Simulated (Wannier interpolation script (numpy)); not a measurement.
# RhH: spin Hall effect against filling

RhH, cubic, space group Fm3̄m (No. 225), with a = 4.025 Å. The sum runs over 138 × 138 × 138 k-points of a Wannier model, built from a PBE run with spin–orbit coupling in Quantum ESPRESSO on 6 × 6 × 6 points, with Fermi occupations at 300 K. The component σ^z_xy gives the flow along x of spin along z when the field points along y; the unit is (ħ/e) S/cm, and numbers given in ħ/2e are twice as large. In this cubic crystal one number holds for every such set of perpendicular axes, up to the sign.

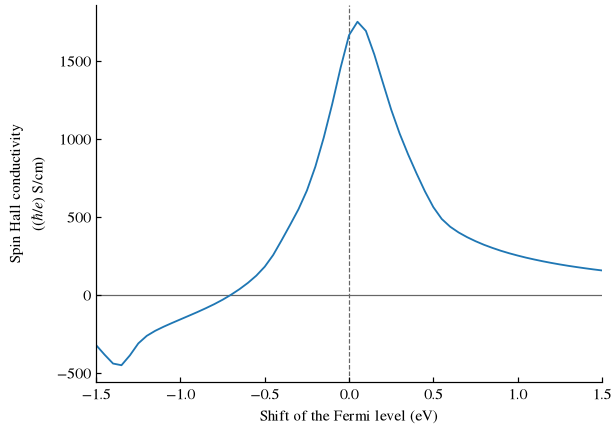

## Exercises

1. How large is the spin Hall conductivity at the Fermi level?
2. Does the sign change within the plot, and where?
3. Would a small change of filling matter?

## Answers

1. 1660 (ħ/e) S/cm.
2. Yes, at about −0.70 eV.
3. Yes: within ±0.1 eV the value runs from 1220 to 1750 (ħ/e) S/cm.

The unnamed code, with its own potentials, gives 1660 (ħ/e) S/cm for the same cell. Small kinks in the curve can come from the finite mesh. The shift moves the filling alone; the bands stay those of the pure crystal. What impurities add to the effect isn't part of this sum. Whether RhH takes this structure at room conditions isn't tested here.

Values given without a source come from calculations.

Measured cost of this study's runs, whether or not they are used above (PBE, spin-orbit, HRh, 2 atoms, cutoff 1224.5 eV), on shared hosts:

| program | run | k-mesh | hardware | wall time |
| --- | --- | --- | --- | --- |
| Quantum ESPRESSO's pw.x | SCF | 12×12×12 | 2 MPI ranks of Arm Neoverse V2 | 4.1 min |
| Quantum ESPRESSO's pw.x | states at fixed density | 6×6×6 | 2 MPI ranks of Arm Neoverse V2 | 3.8 min |
| Wannier interpolation script | sums over meshes up to 138×138×138 | 6×6×6 | 2 threads of Arm Neoverse V2 | 82 s |

Each time is that of one step. Some steps read the files of earlier runs, which need not all be listed here.
